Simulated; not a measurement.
# C₂H₇AsSeSi: single points with varied inputs, part 2 of 2

Gaussian basis; the settings change from run to run.

## Step 7: HSE06/aug-cc-pVTZ

Options: multiplicity 3, restricted open-shell orbitals, density fitting with def2-universal-jkfit.

Input file in.yaml:

```yaml
crystal:
  periodic: [false, false, false]
  atoms:
    - {symbol: C, position_ang: [-1.580871, -1.160328, 0.933404]}
    - {symbol: C, position_ang: [-0.168800, -0.860715, 0.574037]}
    - {symbol: Se, position_ang: [0.973504, -2.090996, 0.022210]}
    - {symbol: As, position_ang: [0.443530, 0.955575, 0.879860]}
    - {symbol: Si, position_ang: [1.577432, 1.220573, -1.175087]}
    - {symbol: H, position_ang: [-1.814543, -0.778912, 1.933447]}
    - {symbol: H, position_ang: [-2.251704, -0.638174, 0.241118]}
    - {symbol: H, position_ang: [-1.786873, -2.229662, 0.891755]}
    - {symbol: H, position_ang: [-0.837191, 1.664219, 0.448567]}
    - {symbol: H, position_ang: [1.590110, 2.681976, -1.460730]}
    - {symbol: H, position_ang: [0.884599, 0.492193, -2.265691]}
    - {symbol: H, position_ang: [2.970807, 0.744261, -1.022881]}
basis:
  gaussian: {orbitals: aug-cc-pVTZ, fitting: {mean_field: def2-universal-jkfit}}
magnetization: {spin_polarized: false, initial_magnetization: 2}
hamiltonian: {xc: {name: HSE06}}
output: {forces: true}
```

Started as:

```
dft run in.yaml --threads 4 --pin off --events-out ev --progress --plain --max-ram 10444MiB
```

Output, shortened:

```text
Functional definition: HSE06
  name "HSE06"
  cite "Heyd, Scuseria & Ernzerhof, J. Chem. Phys. 118, 8207 (2003) doi:10.1063/1.1564060"
  cite "Krukau, Vydrov, Izmaylov & Scuseria, J. Chem. Phys. 125, 224106 (2006) doi:10.1063/1.2404663"
  cite "Heyd & Scuseria, J. Chem. Phys. 120, 7274 (2004) doi:10.1063/1.1668634"
  cite "Ernzerhof & Perdew, J. Chem. Phys. 109, 3313 (1998) doi:10.1063/1.476928"
  cite "Perdew, Burke & Ernzerhof, Phys. Rev. Lett. 77, 3865 (1996) doi:10.1103/PhysRevLett.77.3865"
  parent pbe
[...]
  # The whole range is PBE's own exchange, as in plane waves. The composition of these papers is wPBEh.
[...]
936 factors; integrals over basis functions are off by at most 1.1e0 eV
936 factors; integrals over basis functions are off by at most 4.4e-7 eV
[...]
Atom 2 at     0.973504    -2.090996     0.022210 Å, force     1.165424    -1.177901    -0.549073 eV/Å
Atom 3 at     0.443530     0.955575     0.879860 Å, force     0.244484    -0.108439     0.345087 eV/Å
Atom 4 at     1.577432     1.220573    -1.175087 Å, force    -0.165772     0.313263    -0.118544 eV/Å
Atom 5 at    -1.814543    -0.778912     1.933447 Å, force    -0.052333    -0.163973     0.051926 eV/Å
Atom 6 at    -2.251704    -0.638174     0.241118 Å, force    -0.141200    -0.121271    -0.028173 eV/Å
Atom 7 at    -1.786873    -2.229662     0.891755 Å, force    -0.150425     0.005086     0.073409 eV/Å
Atom 8 at    -0.837191     1.664219     0.448567 Å, force    -0.039205    -0.084706    -0.216625 eV/Å
Atom 9 at     1.590110     2.681976    -1.460730 Å, force     0.070594     0.014978    -0.054602 eV/Å
Atom 10 at     0.884599     0.492193    -2.265691 Å, force     0.033424    -0.005606    -0.099704 eV/Å
Atom 11 at     2.970807     0.744261    -1.022881 Å, force     0.117418    -0.087215    -0.007039 eV/Å
Dipole moment:    -0.217638     0.026003    -0.028965 e Å
```

Wall time 27 s (4 threads of AMD EPYC 9R45, shared host); peak memory 3.3 GiB.

Largest force 1.746 eV/Å, dipole 1.06 D.

## Step 8: wB97M-V/x2c-TZVPPall

Options: charge +1, multiplicity 2, restricted open-shell orbitals, high accuracy, the search for lower states set to off.

in.yaml: that of step 7 with these lines changed.

```diff
@@ -16,5 +16,8 @@
 basis:
-  gaussian: {orbitals: aug-cc-pVTZ, fitting: {mean_field: def2-universal-jkfit}}
-magnetization: {spin_polarized: false, initial_magnetization: 2}
-hamiltonian: {xc: {name: HSE06}}
+  gaussian: {orbitals: x2c-TZVPPall}
+total_charge: 1
+magnetization: {spin_polarized: false, initial_magnetization: 1}
+hamiltonian: {xc: {name: wB97M-V}}
+accuracy: high
+scf: {lower_state_search: off}
 output: {forces: true}
```

Launched as before.

Output, shortened:

```text
Functional definition: wB97M-V
  name "wB97M-V"
  cite "Mardirossian & Head-Gordon, J. Chem. Phys. 144, 214110 (2016) doi:10.1063/1.4952647"
  cite "Becke, J. Chem. Phys. 107, 8554 (1997) doi:10.1063/1.475007"
  cite "Vydrov & Van Voorhis, J. Chem. Phys. 133, 244103 (2010) doi:10.1063/1.3521275"
  # Of w^i u^j: cxij and so on, Table III.
[...]
  gx(w, u) = 1 - cx + cx01*u + cx10*w
  gss(w, u) = css00 + css04*u^4 + css10*w + css20*w^2 + css43*w^4*u^3
  gos(w, u) = cos00 + cos10*w + (cos20 + cos21*u)*w^2 + (cos60 + cos61*u)*w^6
[...]
      + integral(e_c_pw_mod_opposite_spin*gos(b97_w_opposite, b97_u_opposite)) + vv10(b, c)
[...]
5153 factors; integrals over basis functions are off by at most 4.4e-8 eV
644 factors; integrals over basis functions are off by at most 2.3e-9 eV
[...]
Atom 4 at     1.577432     1.220573    -1.175087 Å, force     0.474808     0.596039    -0.857397 eV/Å
Atom 5 at    -1.814543    -0.778912     1.933447 Å, force     0.144406    -0.024858    -0.115931 eV/Å
Atom 6 at    -2.251704    -0.638174     0.241118 Å, force     0.156513    -0.032733     0.004680 eV/Å
Atom 7 at    -1.786873    -2.229662     0.891755 Å, force    -0.153904     0.113986     0.055166 eV/Å
Atom 8 at    -0.837191     1.664219     0.448567 Å, force     0.101162    -0.365335     0.059905 eV/Å
Atom 9 at     1.590110     2.681976    -1.460730 Å, force    -0.092868    -0.339156     0.217786 eV/Å
Atom 10 at     0.884599     0.492193    -2.265691 Å, force     0.013829    -0.002707     0.293359 eV/Å
Atom 11 at     2.970807     0.744261    -1.022881 Å, force    -0.237305    -0.110012     0.132088 eV/Å
Dipole moment:    -0.392835    -0.244297    -0.016286 e Å
Checks for a lower state left out: stability, starts, cluster_reference, orbital_swaps, neighbouring_geometries, increment
```

It took 77 s on 4 threads of AMD EPYC 9R45, shared host; peak memory 3.1 GiB.

Largest force 1.147 eV/Å.

## Step 9: B3LYP5/6-31G

Options: density fitting with cc-pVTZ-jkfit.

in.yaml: that of step 8 with these lines changed.

```diff
@@ -16,8 +16,4 @@
 basis:
-  gaussian: {orbitals: x2c-TZVPPall}
-total_charge: 1
-magnetization: {spin_polarized: false, initial_magnetization: 1}
-hamiltonian: {xc: {name: wB97M-V}}
-accuracy: high
-scf: {lower_state_search: off}
+  gaussian: {orbitals: 6-31G, fitting: {mean_field: cc-pVTZ-jkfit}}
+hamiltonian: {xc: {name: B3LYP5}}
 output: {forces: true}
```

Same command.

Output, shortened:

```text
Functional definition: B3LYP5
  name "B3LYP5"
  cite "Stephens, Devlin, Chabalowski & Frisch, J. Phys. Chem. 98, 11623 (1994) doi:10.1021/j100096a001"
  cite "Becke, Phys. Rev. A 38, 3098 (1988) doi:10.1103/PhysRevA.38.3098"
  cite "Lee, Yang & Parr, Phys. Rev. B 37, 785 (1988) doi:10.1103/PhysRevB.37.785"
  cite "Vosko, Wilk & Nusair, Can. J. Phys. 58, 1200 (1980) doi:10.1139/p80-159"
[...]
903 factors; integrals over basis functions are off by at most 3.6e-2 eV
[...]
mean field -136226.47349840 eV, -5006.2305634460 hartree, gradient 4.6e-5 eV, S^2 0.000000; 0 other end points of the search recorded, 0 dependent functions left out
[...]
reference -136226.47376730 eV, -5006.2305733277 hartree; 50, 50 occupied and 53, 53 virtual orbitals, 903 factors
Total energy: -136226.47376730 eV, -5006.2305733277 hartree
[...]
Atom 2 at     0.973504    -2.090996     0.022210 Å, force     0.882018    -1.146328    -0.412441 eV/Å
Atom 3 at     0.443530     0.955575     0.879860 Å, force     0.069389     0.347473     0.659680 eV/Å
Atom 4 at     1.577432     1.220573    -1.175087 Å, force     0.331689     0.198411    -0.353591 eV/Å
Atom 5 at    -1.814543    -0.778912     1.933447 Å, force    -0.084035    -0.008422     0.135428 eV/Å
Atom 6 at    -2.251704    -0.638174     0.241118 Å, force    -0.151869     0.015447    -0.076086 eV/Å
Atom 7 at    -1.786873    -2.229662     0.891755 Å, force    -0.073585    -0.076166     0.021644 eV/Å
Atom 8 at    -0.837191     1.664219     0.448567 Å, force    -0.314327     0.146911    -0.023222 eV/Å
Atom 9 at     1.590110     2.681976    -1.460730 Å, force     0.025890     0.286984    -0.096979 eV/Å
Atom 10 at     0.884599     0.492193    -2.265691 Å, force    -0.120375    -0.119579    -0.218590 eV/Å
Atom 11 at     2.970807     0.744261    -1.022881 Å, force     0.253403    -0.064310    -0.012238 eV/Å
Dipole moment:    -0.406132     0.303012    -0.007983 e Å
```

It took 0.7 s on 4 threads of AMD EPYC 9R45, shared host.

Largest force 1.504 eV/Å, dipole 2.43 D.

## Step 10: PBE/cc-pVTZ-DK

Options: density fitting with def2-universal-jkfit, a grid of angular degree 11, D3(BJ) dispersion, high accuracy.

in.yaml: that of step 9 with these lines changed.

```diff
@@ -16,4 +16,5 @@
 basis:
-  gaussian: {orbitals: 6-31G, fitting: {mean_field: cc-pVTZ-jkfit}}
-hamiltonian: {xc: {name: B3LYP5}}
+  gaussian: {orbitals: cc-pVTZ-DK, fitting: {mean_field: def2-universal-jkfit}, final_grid: {core_spheres: 5, valence_spheres: 4, degree: 11}}
+hamiltonian: {xc: {name: PBE}, dispersion: d3bj}
+accuracy: high
 output: {forces: true}
```

The command is unchanged.

Output, shortened:

```text
Functional definition: PBE
  name "PBE"
  cite "Perdew, Burke & Ernzerhof, Phys. Rev. Lett. 77, 3865 (1996) doi:10.1103/PhysRevLett.77.3865"
  parent pbe
[...]
936 factors; integrals over basis functions are off by at most 1.1e0 eV
[...]
mean field -137699.32736100 eV, -5060.3569445604 hartree, gradient 4.8e-8 eV, S^2 0.000000; 0 other end points of the search recorded, 0 dependent functions left out
[...]
reference -137699.32736738 eV, -5060.3569447948 hartree; 50, 50 occupied and 228, 228 virtual orbitals, 936 factors
Total energy: -137699.70700494 eV, -5060.3708962180 hartree
Relativity: scalar
Atom 0 at    -1.580871    -1.160328     0.933404 Å, force     0.129563     0.058580    -0.007253 eV/Å
Atom 1 at    -0.168800    -0.860715     0.574037 Å, force    -0.323281     0.122457     0.008962 eV/Å
Atom 2 at     0.973504    -2.090996     0.022210 Å, force     0.419196    -0.451326    -0.124235 eV/Å
Atom 3 at     0.443530     0.955575     0.879860 Å, force     0.122508     0.146351     0.356471 eV/Å
Atom 4 at     1.577432     1.220573    -1.175087 Å, force     0.021900     0.003214    -0.065766 eV/Å
Atom 5 at    -1.814543    -0.778912     1.933447 Å, force    -0.023853     0.066139     0.219981 eV/Å
Atom 6 at    -2.251704    -0.638174     0.241118 Å, force    -0.172163     0.137773    -0.121639 eV/Å
Atom 7 at    -1.786873    -2.229662     0.891755 Å, force    -0.105548    -0.254540    -0.022998 eV/Å
Atom 8 at    -0.837191     1.664219     0.448567 Å, force    -0.131445     0.091360    -0.101168 eV/Å
Atom 9 at     1.590110     2.681976    -1.460730 Å, force     0.002328     0.200831    -0.039944 eV/Å
Atom 10 at     0.884599     0.492193    -2.265691 Å, force    -0.119257    -0.093937    -0.140207 eV/Å
Atom 11 at     2.970807     0.744261    -1.022881 Å, force     0.180053    -0.026905     0.037796 eV/Å
Dipole moment:    -0.342497     0.225004     0.053061 e Å
```

It took 1.4 s on 4 threads of AMD EPYC 9R45, shared host.

Largest force 0.628 eV/Å, dipole 1.98 D.

## Step 11: The runs in one table

| level | charge | multiplicity | geometry | functions | energy (eV) | time |
| --- | --- | --- | --- | --- | --- | --- |
| B3LYP/cc-pVDZ | 0 | 1 | relaxed | 135 | -136257.815 | 5.5 s |
| PBE/aug-pcseg-2 | 0 | 1 | shaken | 421 | -136234.123 | 6 s |
| PBE/def2-TZVPP | 0 | 1 | relaxed | 298 | -136231.465 | 2 s |
| PBEsol/aug-cc-pVDZ | 1 | 2 | relaxed | 208 | -136109.797 | 3.4 s |
| B3LYP/STO-3G | 0 | 1 | relaxed | 62 | -134725.887 | 0.6 s |
| HSE06/aug-cc-pVTZ | 0 | 3 | relaxed | 421 | -136236.462 | 27 s |
| wB97M-V/x2c-TZVPPall | 1 | 2 | relaxed | 298 | -137702.360 | 77 s |
| B3LYP5/6-31G | 0 | 1 | relaxed | 103 | -136226.474 | 0.7 s |
| PBE/cc-pVTZ-DK | 0 | 1 | relaxed | 278 | -137699.707 | 1.4 s |

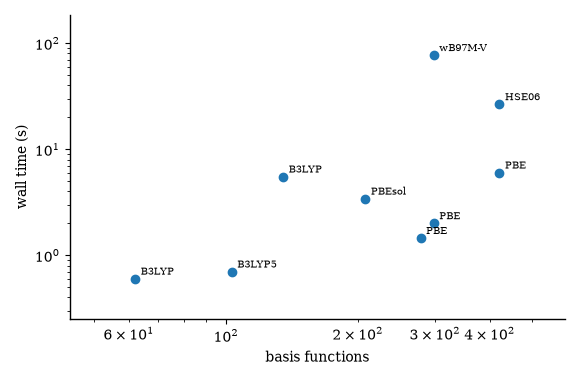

Wall time against the number of basis functions (shared host).

## Step 12: What came out

The summary covers parts 1 to 2.

| quantity | value |
| --- | --- |
| runs | 9 |
| quickest | B3LYP/STO-3G, 0.6 s |
| slowest | wB97M-V/x2c-TZVPPall, 77 s |
| spread of total energies, same state and geometry | 2973.8 eV |
| dipole, same state and geometry | 1.98 to 2.43 D |

What this shows: Run time spans a factor of 128, from B3LYP/STO-3G to wB97M-V/x2c-TZVPPall. The jobs differ in tasks and options as well as level. Total energies at one charge and spin differ by 2974 eV between levels, so only differences within one level mean anything. Some of these runs are scalar-relativistic and others not, which shifts the totals of all-electron atoms past neon by several eV an atom and more; core potentials, where a basis has them, take the core out of the total altogether. At the PBE0-D4/def2-TZVP geometry and in the same state, the sound runs without point charges leave forces up to 2.82 eV/Å (B3LYP/STO-3G). At that geometry and state the dipole changes by 23 % between the lowest and highest value.
